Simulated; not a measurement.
# SrO: thermal expansion from first principles

SrO, cubic, space group Fm3̄m (No. 225); a = 5.064 Å. Computed with LDA phonons from the program in the quasi-harmonic approximation.

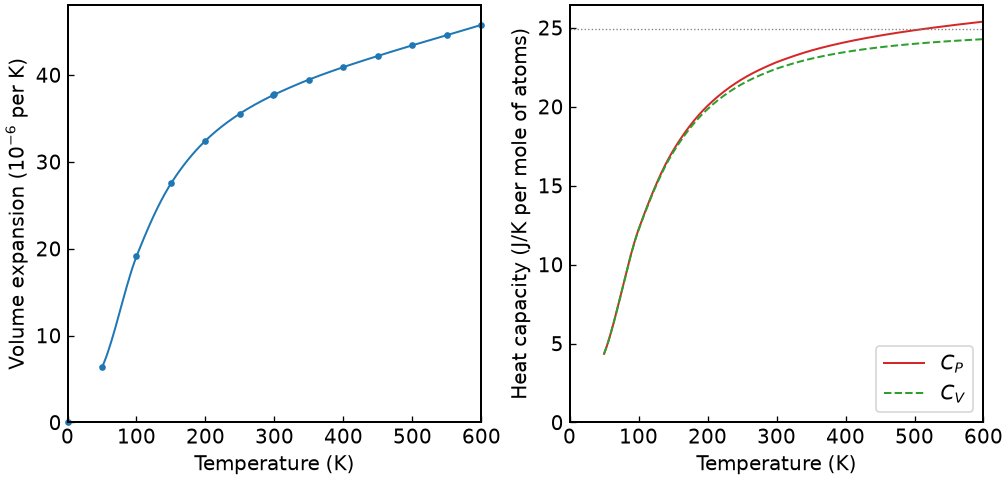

At 300 K the volume grows by 37.8 × 10⁻⁶ per kelvin, which is 12.6 × 10⁻⁶ for a length. At 600 K the heat capacity at constant pressure exceeds that at constant volume by 1.1 J/K per mole of atoms. These are quasi-harmonic values: phonons at several volumes, no other anharmonic effects.

Run time: 6 min on 4 threads of Arm Neoverse V1, shared host (DFPT phonons and thermal expansion, LDA, SrO, 2 atoms, k-mesh 8×8×8, cutoff 487.2 eV, q-mesh 4×4×4).
